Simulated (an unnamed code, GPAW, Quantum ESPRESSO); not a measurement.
## Angle-resolved view of monolayer ZrHBr

Wanted: the bands by layer, the work function or ionisation potential, and valence spectra of monolayer ZrHBr.

Program: unnamed code, Quantum ESPRESSO 7.5 and GPAW 26.7.0. Level of theory: DFT, LDA, plane-wave PAW, default files, scalar-relativistic, in the first sound run; inputs show where later runs differ. Results are calculated unless marked as measured.

**1. The starting structure**

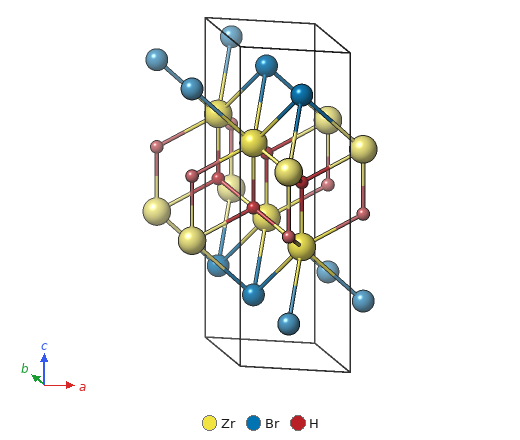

Start, viewed slightly off an axis; zirconium yellow, bromine blue, hydrogen red. 1×2×1 cells are drawn. Some periodic images of atoms are drawn too.

**2. The crystal that the slab is cut from**

The crystal itself, as given and without relaxation, is the reference for what the surface changes.

The input, input.yaml:

```yaml
crystal:
  lattice:
    - [3.4509752346, 0.0, 0.0]
    - [-1.7254876173, 2.988632221, 0.0]
    - [0.0, 0.0, 10.228425]
  atoms:
    - { symbol: Zr, position: [0.6666666667, 0.3333333333, 0.356008] }
    - { symbol: Zr, position: [0.3333333333, 0.6666666667, 0.643992] }
    - { symbol: Br, position: [0.6666666667, 0.3333333333, 0.831187] }
    - { symbol: Br, position: [0.3333333333, 0.6666666667, 0.168813] }
    - { symbol: H, position: [0.6666666667, 0.3333333333, 0.55837] }
    - { symbol: H, position: [0.3333333333, 0.6666666667, 0.44163] }
kpoints:
  mp_grid: { grid: [12, 12, 4] }
scf:
  occupations: { method: fermi_dirac, width: 0.05 }
  n_extra_bands: 12
hamiltonian:
  xc: lda
  pseudopotentials: { kind: paw }
output:
  forces: true
  stress: true
  efg: { contact_densities: true }
  dos:
    projected: true
    de: 0.05
    e_range: [-30, 12]
    nscf_kmesh: { grid: [18, 18, 6] }
```

Launch:

```console
> dft run input.yaml --threads 8 --pin off --max-ram 14336MiB --backend cpu --events-out ev --progress --plain --runs-dir out
```

Numbers of over 12 decimals in the logs are rounded to 6 here.

Log:

```text
scf.n_extra_bands = 12 over 20 filled bands (N_el = 40.0): the run solves 32 bands
Zr: output.efg is read without spin–orbit coupling, which moves field gradients at and beside such atoms by some per cent and up to a factor of two; PAW files take it under magnetization.noncollinear and magnetization.spin_orbit
Engine: dft, x86_64-unknown-linux-gnu
Pseudopotentials: kind: paw
Pseudopotential: Zr, paw, valence charge 12, recommended cutoff 420 eV (normal), Zr.paw
Pseudopotential: Br, paw, valence charge 7, recommended cutoff 420 eV (normal), Br.paw
Pseudopotential: H, paw, valence charge 1, recommended cutoff 420 eV (normal), H.paw
Functional definition: SPW92
  exchange = slater_x
  correlation = pw_c
Crystal: 6 atoms, lattice volume = 105.493 Å³
Basis set: ecut = 420 eV, 2039 PW (Γ)
Bands: 32, of which v1, the nominal top of the filled ones, is band 20 counted from 1 (19 counted from 0)
Symmetry: 12 space group operations
Space group: P-3m1 (ITA 164), of the structure as read, at distance tolerance 4.7e-5 Å
k-points: 69 of 576
Non-local potential: Zr, projectors of the file, l = 0: 3, l = 1: 2, l = 2: 2, l = 3: 2
Non-local potential: Br, projectors of the file, l = 0: 2, l = 1: 2, l = 2: 2
Non-local potential: H, projectors of the file, l = 0: 2, l = 1: 1
PAW form: soft (Blöchl's): semilocal exchange-correlation on the pseudo side does not see the compensation charge
PAW frozen core: Zr, regenerated for the run's functional, and the local potential with it (the file was generated under x = pbe(κ = 0.804, μ = 0.219515), c = pbe(β = 0.066725))
PAW frozen core: Br, regenerated for the run's functional, and the local potential with it (the file was generated under x = pbe(κ = 0.804, μ = 0.219515), c = pbe(β = 0.066725))
PAW one-centre angular grid: Zr, 590 points (default); XC on 64 Gauss nodes
PAW one-centre angular grid: Br, 110 points (default); XC on 64 Gauss nodes
PAW one-centre angular grid: H, 110 points (default); XC on 64 Gauss nodes
Initial density: superposition of atomic densities (neutral atoms: chi_scale 0, normalization atom), corrected by the library's trained network
Initial wavefunctions: pseudopotential atomic-orbital guess
Functional: x = slater, c = lda
SCF iter   1: F=—  HF=-13579.456332 eV  |F-HF|=—  |Δ(HF+E_count)|=         —  Δρ=9.32e-3  dr2=1.18e-1  ethr=1.77e-3  ⟨swp⟩=6.0  Hψ=10775  notcnv=0  defer=42
preconditioner: auto → LDOS  [metal: Δε(μ)=0.013 eV  Ē_g=9.960 eV  σ=0.050 eV  W_gap=0.07  n_scr=24 (ndim 8)  ℏωp=17.7 eV  f_vac=0.025  D(μ)=2.29/eV (n_scr^D=6)  β→1.0]
SCF iter   2: F=—  HF=-13579.431158 eV  |F-HF|=—  |Δ(HF+E_count)|=   2.52e-2  Δρ=4.30e-3  dr2=2.88e-2  ethr=2.95e-4  ⟨swp⟩=2.7  Hψ=4097  notcnv=0  defer=277
SCF iter   3: F=—  HF=-13579.423759 eV  |F-HF|=—  |Δ(HF+E_count)|=   7.40e-3  Δρ=1.19e-3  dr2=4.00e-3  ethr=7.20e-5  ⟨swp⟩=2.0  Hψ=3713  notcnv=0  defer=277
SCF iter   4: F=—  HF=-13579.422698 eV  |F-HF|=—  |Δ(HF+E_count)|=   1.06e-3  Δρ=2.77e-4  dr2=1.36e-4  ethr=1.00e-5  ⟨swp⟩=2.0  Hψ=2629  notcnv=0  defer=277
SCF iter   5: F=—  HF=-13579.422660 eV  |F-HF|=—  |Δ(HF+E_count)|=   3.87e-5  Δρ=9.40e-5  dr2=1.95e-5  ethr=3.41e-7  ⟨swp⟩=2.1  Hψ=3219  notcnv=0  defer=277
SCF iter   6: F=—  HF=-13579.422655 eV  |F-HF|=—  |Δ(HF+E_count)|=   4.54e-6  Δρ=2.20e-5  dr2=4.97e-7  ethr=4.87e-8  ⟨swp⟩=2.0  Hψ=2580  notcnv=0  defer=277
SCF iter   7: F=-13579.422655 eV  HF=-13579.422655 eV  |F-HF|=5.09e-9  |Δ(HF+E_count)|=   2.71e-8  Δρ=3.85e-6  dr2=1.51e-8  ethr=2.50e-10  ⟨swp⟩=11.3  Hψ=11141  notcnv=0
SCF 1 converged in 7 iterations: F = -13579.422655 eV  dr2 = 1.51e-8
  greatest PAW one-centre occupation: 0.997 electrons in one spin orbital (limit 2), on the Zr atom at site 1 (counted from 0), in its partial waves of l = 0
NSCF: frozen V_eff on 202 k-points
SCF converged after 7 iterations
Free energy (F): -13579.422655 eV
Harris-Foulkes:  -13579.422655 eV  (|F-HF|=5.09e-9)
Internal energy: -13579.405354 eV  (E = F + TS)
E sigma→0 (E₀):  -13579.414004 eV
Entropy (-TS):   -0.017302 eV (-2.884 meV/atom)
Fermi energy:    9.682720 eV
--- Per-component energies (eV) ---
  E_band       = -298.496896
  E_kinetic    = 961.092583
  E_local      = -2628.923289  (includes V_loc(G=0)·N_el)
  E_nonlocal   = 313.619319
  E_hartree    = 931.618103
  E_xc         = -862.036466
  E_vxc        = -615.323193  (∫ρ·V_xc dr)
  E_paw        = -10020.515573  (= ΣΔE_a)
  E_vpaw       = -192.195065  (= ΣTr[D̂ρ^β])
  E_aug_tail   = -0.002218  (compensation charges beyond the density's cutoff)
  E_ewald      = -2275.411637
  E_core_change = 1.153824  (= ΣΔE_core)
  E_smearing   = -0.017302  (= −TS)
  E_closure    = -0.000000  (closes the sum)
  Σ components = -13579.422655   (vs F -13579.422655, Δ=0.00e0)
--- Forces (eV/Å), atoms counted from 1 ---
  atom   1  Zr    -0.00000000     0.00000000    -0.10246208
  atom   2  Zr    -0.00000000    -0.00000000     0.10246208
  atom   3  Br    -0.00000000    -0.00000000    -0.58132325
  atom   4  Br     0.00000000     0.00000000     0.58132325
  atom   5  H      0.00000000    -0.00000000    -0.00240433
  atom   6  H      0.00000000     0.00000000     0.00240433
  max |Σ_I F_I| component: 2.31e-17 eV/Å
--- Stress (GPa, compression-positive) ---
       -6.225873       0.000000       0.000000
       -0.000000      -6.225873       0.000000
        0.000000       0.000000      -6.510949
  P = ⅓ Tr σ = -6.3209 GPa (-63.209 kbar)
--- PAW observables at the nuclei: V_zz in 10²¹ V/m², potentials from the cell's mean, atoms counted from 1 ---
  atom   1  Zr V_zz =    +2.138765   η = 0.0000   by run symmetry: allowed
            electrostatic potential = -5923.556192 V   contact ρ = 488364.003903 e/Å³
  atom   2  Zr V_zz =    +2.138765   η = 0.0000   by run symmetry: allowed
            electrostatic potential = -5923.556192 V   contact ρ = 488364.003903 e/Å³
  atom   3  Br V_zz =    +4.759807   η = 0.0000   by run symmetry: allowed
            electrostatic potential = -4910.261834 V   contact ρ = 291866.898607 e/Å³
  atom   4  Br V_zz =    +4.759807   η = 0.0000   by run symmetry: allowed
            electrostatic potential = -4910.261834 V   contact ρ = 291866.898607 e/Å³
  atom   5  H  V_zz =    +0.250781   η = 0.0000   by run symmetry: allowed
            electrostatic potential = -44.266619 V   contact ρ = 2.678101 e/Å³
  atom   6  H  V_zz =    +0.250781   η = 0.0000   by run symmetry: allowed
            electrostatic potential = -44.266619 V   contact ρ = 2.678101 e/Å³
--- Band table (eV; the first three rows and the last of 69) ---
  k-point 0: bands = [... 16 lower, 6.4344, 6.4344, 8.5830, 9.8319, 9.8319, 10.1889, 10.1889, 11.6550, ... 8 higher]
  k-point 1: bands = [... 16 lower, 6.4584, 6.4584, 8.7115, 9.8357, 9.8357, 10.1775, 10.1775, 11.6619, ... 8 higher]
  k-point 2: bands = [... 16 lower, 6.4703, 6.4703, 8.8364, 9.8397, 9.8397, 10.1659, 10.1659, 11.6687, ... 8 higher]
  k-point 68: bands = [... 16 lower, 4.8210, 4.8210, 7.9685, 9.9165, 10.2850, 11.3778, 11.7615, 11.7615, ... 8 higher]
```

It took 4.4 s on 8 threads of AMD EPYC 7B13 (Zen 3), shared host; peak memory 0.71 GiB; 29 s of CPU time.

The column dr2 measures how far the density is from self-consistency, as an energy; F and HF (Harris–Foulkes) agree once it is small.

Numbers from this step:

```
free energy                                    : -13579.4227 eV
energy at zero smearing                        : -13579.4140 eV
smearing term TS                               : 0.01730 eV
Fermi energy                                   : 9.683 eV
symmetry operations                            : 12
pressure                                       : -6.321 GPa
zero of energy                                 : Fermi level
share of occupied states in no projected shell : 0.0065 of the occupied states in the window
DOS at the Fermi level                         : 1.804 states/eV/cell
```

The spectra weight each projected shell by its atomic cross section (Dirac–Hartree–Slater) and angular factor, for linear light with the analyser at 10° from the polarisation. Broadening, on top of any smearing of the DOS itself: a Gaussian of 0.45 eV and a Lorentzian of 0.05 eV plus 0.05 times the binding energy (full widths), Fermi edge at 20 K. Curves are cut 10 eV under the photon energy, above any shell that the free atom's threshold puts out of reach, or at the lower edge of the window: 11.2 eV at 21.2 eV, 29.4 eV at 40.8 eV, 29.4 eV at 600 eV, 29.4 eV at 1486.7 eV and 29.4 eV at 5414.7 eV. Dipole terms alone, which is rough above 3 keV; no background, satellites or final-state effects.

Share of each shell in the spectrum's area (%), by photon energy:

```csv
shell,21.2 eV,40.8 eV,600 eV,1486.7 eV,5414.7 eV
Zr 4p,0.0,62.3,53.4,59.3,57.9
Zr 4d,33.5,22.0,14.4,6.9,1.7
Br 4s,0.0,1.3,10.2,12.1,22.7
Br 4p,58.3,10.4,21.4,20.9,16.4
H 1s,8.0,3.8,0.1,0.0,0.0
```

At the Fermi level the DOS is 1.80 states/eV a cell, and on the broadened curves Zr 4d holds 89 % of the total there.

**3. Relaxation**

System of this step: ZrHBr. The cell holds 6 atoms: 2 Br, 2 Zr and 2 H. Its edges and angles: a = 3.451 Å, b = 3.451 Å, c = 21.775 Å, α = 90.0°, β = 90.0°, γ = 120.0°. It derives from ZrHBr. How the cell was made: sheets cut from a layered crystal; 1 sheet. Regions: L1, 1 atom (1 Br); L2, 1 atom (1 Zr); L3, 1 atom (1 H); in, 2 atoms (1 H and 1 Zr); rest, 1 atom (1 Br). Vacuum lies along c.

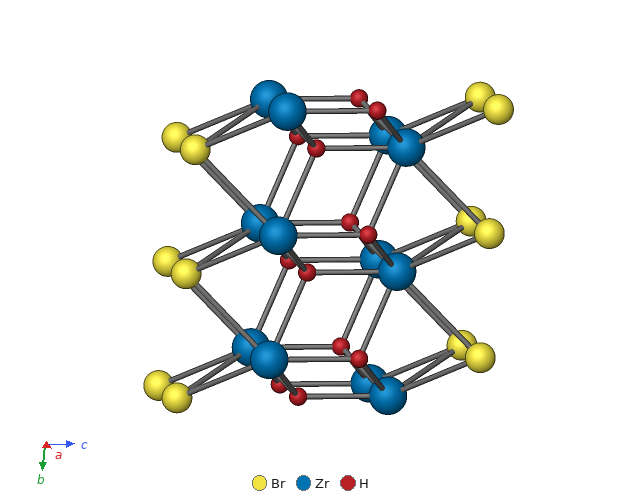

The cell of this step (bromine yellow, zirconium blue, hydrogen red). 2×3×1 cells are drawn.

The cut or typed positions aren't at rest, and spectra shift with geometry, so the relaxation comes first. A dispersion term is on. Its parameters are those fitted for PBE, a rough choice beside LDA, which binds strongly by itself.

The input, input.yaml:

```yaml
crystal:
  lattice:
    - [3.450975235, 0.0, 0.0]
    - [-1.725487617, 2.988632221, 0.0]
    - [0.0, 0.0, 21.775042781]
  atoms:
    - { symbol: Br, position: [0.666666667, 0.333333333, 0.655568989] }
    - { symbol: Zr, position: [0.333333333, 0.666666667, 0.567637588] }
    - { symbol: H, position: [0.666666667, 0.333333333, 0.527418232] }
    - { symbol: H, position: [0.333333333, 0.666666667, 0.472581768] }
    - { symbol: Zr, position: [0.666666667, 0.333333333, 0.432362412] }
    - { symbol: Br, position: [0.333333333, 0.666666667, 0.344431011] }
kpoints:
  mp_grid: { grid: [12, 12, 1] }
scf:
  occupations: { method: fermi_dirac, width: 0.05 }
  n_extra_bands: 8
hamiltonian:
  xc: lda
  pseudopotentials: { kind: paw }
  dispersion: d3bj
output:
  forces: true
  write_potential: true
  volumetric_format: []
relax:
  f_tol: 0.03
  max_steps: 45
```

Log:

```text
Warning: the engine holds no damping parameters fitted to this dispersion correction and functional, so the run takes those fitted to pbe (hamiltonian.dispersion, under Limitations)
[...]
Crystal: 6 atoms, lattice volume = 224.581 Å³
Basis set: ecut = 420 eV, 4357 PW (Γ)
Bands: 28, of which v1, the nominal top of the filled ones, is band 20 counted from 1 (19 counted from 0)
Symmetry: 12 space group operations
[...]
k-points: 19 of 144
[...]
SCF iter   1: F=—  HF=-13580.853739 eV  |F-HF|=—  |Δ(HF+E_count)|=         —  Δρ=6.37e-3  dr2=1.15e-1  ethr=1.77e-3  ⟨swp⟩=8.7  Hψ=3055  notcnv=0  defer=4
[...]
SCF iter   6: F=-13580.825694 eV  HF=-13580.825694 eV  |F-HF|=2.64e-8  |Δ(HF+E_count)|=   2.35e-6  Δρ=1.57e-5  dr2=6.85e-7  ethr=4.37e-8  ⟨swp⟩=10.7  Hψ=4618  notcnv=0
SCF 1 converged in 6 iterations: F = -13580.825694 eV  dr2 = 6.85e-7
[...]
relax step   1: F+E_penalty+E_count = -13580.82569397 eV  Δ(F+E_penalty+E_count) = +0.000e0 eV  max|allowed force component| = 7.517e-1 eV/Å  Δτ_max = 0.0000 Å  (6 SCF iters, dr2 threshold 2.25e-5 eV, accepted)
[...]
iter 1 solved again at ethr=7.86e-4 eV; its pass at ethr=3.10e-3 eV (dr2=3.14e-1 eV) is discarded
[...]
SCF iter   5: F=-13580.948938 eV  HF=-13580.948939 eV  |F-HF|=1.32e-6  |Δ(HF+E_count)|=   6.44e-6  Δρ=7.08e-5  dr2=9.57e-6  ethr=8.83e-8  ⟨swp⟩=12.1  Hψ=5220  notcnv=0
SCF 2 converged in 5 iterations: F = -13580.948938 eV  dr2 = 9.57e-6
relax step   2: F+E_penalty+E_count = -13580.94893759 eV  Δ(F+E_penalty+E_count) = -1.232e-1 eV  max|allowed force component| = 1.641e-1 eV/Å  Δτ_max = 0.1949 Å  (5 SCF iters, dr2 threshold 3.53e-5 eV, accepted)
SCF iter   1: F=—  HF=-13580.954552 eV  |F-HF|=—  |Δ(HF+E_count)|=         —  Δρ=8.10e-4  dr2=3.52e-3  ethr=1.22e-4  ⟨swp⟩=3.2  Hψ=1259  notcnv=0  defer=25
[...]
SCF iter   5: F=-13580.953775 eV  HF=-13580.953775 eV  |F-HF|=6.58e-8  |Δ(HF+E_count)|=   9.68e-8  Δρ=8.65e-6  dr2=1.49e-7  ethr=4.21e-9  ⟨swp⟩=12.5  Hψ=4475  notcnv=0
SCF 3 converged in 5 iterations: F = -13580.953775 eV  dr2 = 1.49e-7
relax step   3: F+E_penalty+E_count = -13580.95377537 eV  Δ(F+E_penalty+E_count) = -4.838e-3 eV  max|allowed force component| = 4.501e-2 eV/Å  Δτ_max = 0.0214 Å  (5 SCF iters, dr2 threshold 1.68e-6 eV, accepted)
SCF iter   1: F=—  HF=-13580.954199 eV  |F-HF|=—  |Δ(HF+E_count)|=         —  Δρ=2.06e-4  dr2=3.07e-4  ethr=5.90e-6  ⟨swp⟩=2.3  Hψ=1135  notcnv=0  defer=24
[...]
SCF iter   5: F=-13580.954040 eV  HF=-13580.954040 eV  |F-HF|=7.11e-9  |Δ(HF+E_count)|=   5.49e-8  Δρ=2.25e-6  dr2=9.35e-9  ethr=2.50e-10  ⟨swp⟩=11.3  Hψ=4018  notcnv=0
SCF 4 converged in 5 iterations: F = -13580.954040 eV  dr2 = 9.35e-9
relax step   4: F+E_penalty+E_count = -13580.95404024 eV  Δ(F+E_penalty+E_count) = -2.649e-4 eV  max|allowed force component| = 9.326e-4 eV/Å  Δτ_max = 0.0064 Å  (5 SCF iters, accepted)
NSCF: frozen V_eff on 19 k-points
the band table was solved once a step of the walk had ended and its energy, with any forces and stress, was formed, with the checks that follow a solve (3398 applications of the Hamiltonian). They found nothing against the state; the energy, forces and stress were not computed again (output.eigenvalues in the input reference)
WARN: The output density's exchange-correlation potential varies sharply where the density is thin. Do not read a vacuum level from v_tot or v_xc, or from such a field of the output density. On a cell that repeats whose density bears no net charge and no dipole along the vacuum's axis use v_es (v_loc + v_h of the components); under efield.dipole_correction with no amplitude use v_es + v_field, which holds any externa [...]
SCF converged after 5 iterations
Free energy (F): -13580.954040 eV
[...]
Internal energy: -13580.936800 eV  (E = F + TS)
E sigma→0 (E₀):  -13580.945420 eV
Entropy (-TS):   -0.017240 eV (-2.873 meV/atom)
Fermi energy:    2.586588 eV
[...]
--- Forces (eV/Å), atoms counted from 1 ---
  atom   1  Br     0.00000000     0.00000000     0.00066791
  atom   2  Zr     0.00000000     0.00000000     0.00093264
  atom   3  H      0.00000000    -0.00000000     0.00022206
  atom   4  H     -0.00000000    -0.00000000    -0.00022206
  atom   5  Zr    -0.00000000    -0.00000000    -0.00093264
  atom   6  Br    -0.00000000     0.00000000    -0.00066791
  max |Σ_I F_I| component: 1.36e-17 eV/Å
--- Band table (eV; the first three rows and the last of 19) ---
  k-point 0: bands = [... 16 lower, -1.0024, -1.0024, 1.8134, 2.5773, 2.5773, 3.0914, 3.0914, 4.7049, ... 4 higher]
  k-point 1: bands = [... 16 lower, -1.1002, -1.0578, 1.8072, 2.3615, 2.6075, 2.9779, 3.2003, 4.5285, ... 4 higher]
  k-point 2: bands = [... 16 lower, -1.2311, -1.2126, 1.6317, 1.9626, 2.7491, 2.9663, 3.5262, 4.3588, ... 4 higher]
  k-point 18: bands = [... 16 lower, -2.2132, -2.2132, 0.7070, 2.9216, 3.1539, 4.7853, 4.7853, 4.8306, ... 4 higher]
--- Relaxed structure (4 steps of the walk, 4 accepted, 0 SCFs on fresh bases) ---
  F+E_penalty+E_count = -13580.95404024 eV   max|allowed force component| = 9.326e-4 eV/Å
  atoms:
    - { symbol: Br, position: [0.666667, 0.333333, 0.647897] }
    - { symbol: Zr, position: [0.333333, 0.666667, 0.564084] }
    - { symbol: H, position: [0.666667, 0.333333, 0.527223] }
    - { symbol: H, position: [0.333333, 0.666667, 0.472777] }
    - { symbol: Zr, position: [0.666667, 0.333333, 0.435916] }
    - { symbol: Br, position: [0.333333, 0.666667, 0.352103] }
```

Wall time 3 s (8 threads); peak memory 0.75 GiB.

The steps of the relaxation:

```csv
step,energy less that of the first step (eV),largest force component (eV/Å)
1,0.0000,0.7517
2,-0.1232,0.1641
3,-0.1281,0.0450
4,-0.1283,0.0009
```

The run keeps the 12 symmetry operations that it works with, so distortions that break them were not tested.

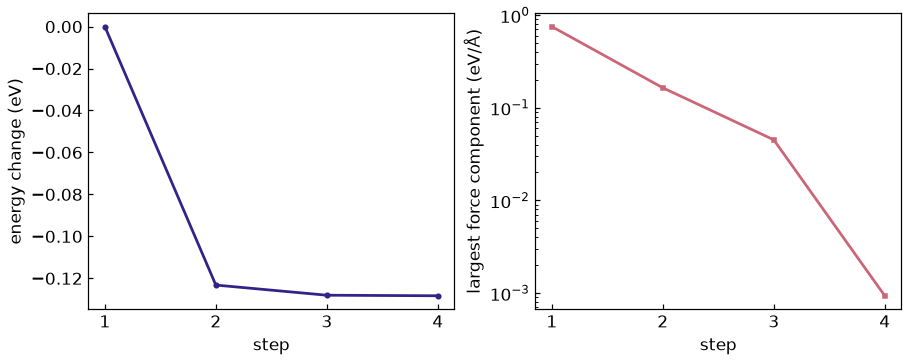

Energy and largest force along the relaxation.

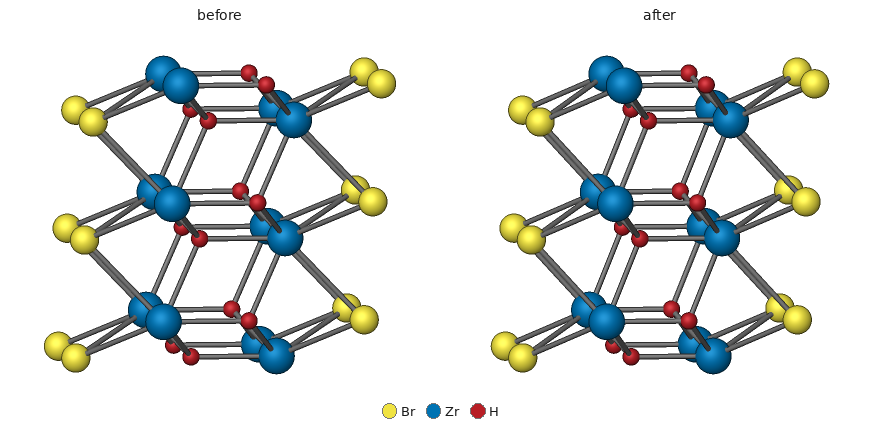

Before and after, at one scale.

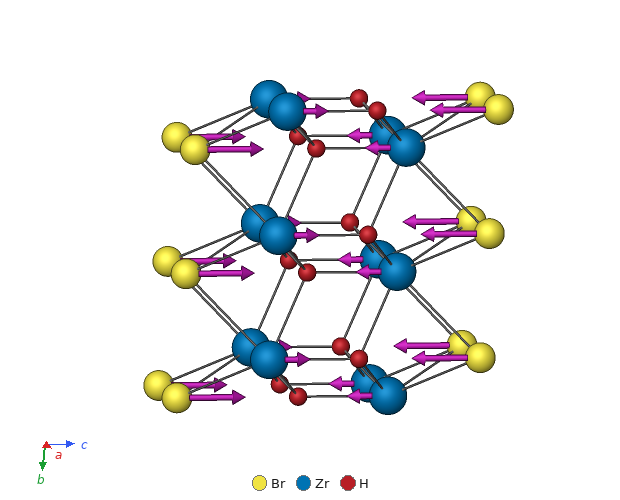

Displacements in the relaxation, exaggerated; the longest in the cell stands for 0.17 Å. 2×3×1 cells are drawn.

The atoms that moved most (Å):

```csv
atom,dx,dy,dz,length
Br6,0.000,0.000,0.167,0.167
Br1,0.000,0.000,-0.167,0.167
Zr5,0.000,0.000,0.077,0.077
Zr2,0.000,0.000,-0.077,0.077
```

The relaxed structure:

```cif
data_structure
_symmetry_space_group_name_H-M 'P 1'
_symmetry_Int_Tables_number 1
_cell_length_a 3.4510
_cell_length_b 3.4510
_cell_length_c 21.7750
_cell_angle_alpha 90.000
_cell_angle_beta 90.000
_cell_angle_gamma 120.000
_cell_volume 224.58
loop_
_atom_site_label
_atom_site_type_symbol
_atom_site_fract_x
_atom_site_fract_y
_atom_site_fract_z
_atom_site_occupancy
Br1 Br 0.66667 0.33333 0.64790 1
Zr2 Zr 0.33333 0.66667 0.56408 1
H3 H 0.66667 0.33333 0.52722 1
H4 H 0.33333 0.66667 0.47278 1
Zr5 Zr 0.66667 0.33333 0.43592 1
Br6 Br 0.33333 0.66667 0.35210 1
```

Numbers from this step:

| Item | Value |
| --- | --- |
| free energy | -13580.9540 eV |
| energy at zero smearing | -13580.9454 eV |
| smearing term TS | 0.01724 eV |
| Fermi energy | 2.587 eV |
| work function, upper face | 3.749 eV |
| work function, lower face | 3.749 eV |

The relaxation ends 21 meV an atom lower, with a largest force component of 9.3e-4 eV/Å.

(Continued in part 2 of 6.)

[Logs are printed without paths, hosts, clocks, repeated set-up lines and the standing remarks that a program may print on its own settings, such as how far it seeks lower states.]

[Hosts, paths, dates, database ids (printed as entryN), source tags and the programs' standing remarks are cut or masked in the printed files.]

[Maps of the electrostatic potential energy from the unnamed code leave out the sawtooth potential of an applied field or a dipole correction, so their vacuum need not be flat; work functions include it.]
